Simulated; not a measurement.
# Vibrational spectrum of crystalline Ta

Ta in the cubic space group Im3̄m, a = 3.319 Å. Frequencies computed with PBE, with spin–orbit coupling by linear response on a 4 × 4 × 4 mesh of wavevectors (a plane-wave cutoff of 420 eV and 24 × 24 × 24 k-points), at the computed lattice constants.

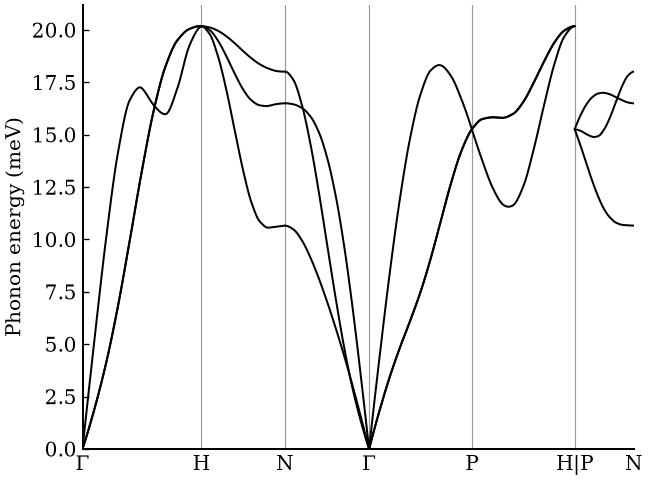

One atom in the primitive cell leaves just the three acoustic branches. On the lines shown the spectrum ends at 20.2 meV, at H. Along Γ–P, for example, the two lowest branches coincide: they are the transverse acoustic pair, which reaches 15.3 meV at P.

| point | frequencies (meV) |
| --- | --- |
| Γ | 0.0 (3×) |
| H | 20.2 (3×) |
| N | 10.7, 16.5, 18.0 |
| P | 15.3 (3×) |

The run (DFPT phonons, PBE, spin-orbit, Ta, 1 atom, k-mesh 24×24×24, cutoff 420 eV, q-mesh 4×4×4) took 11 min on 8 threads of Arm Neoverse V2, shared host.
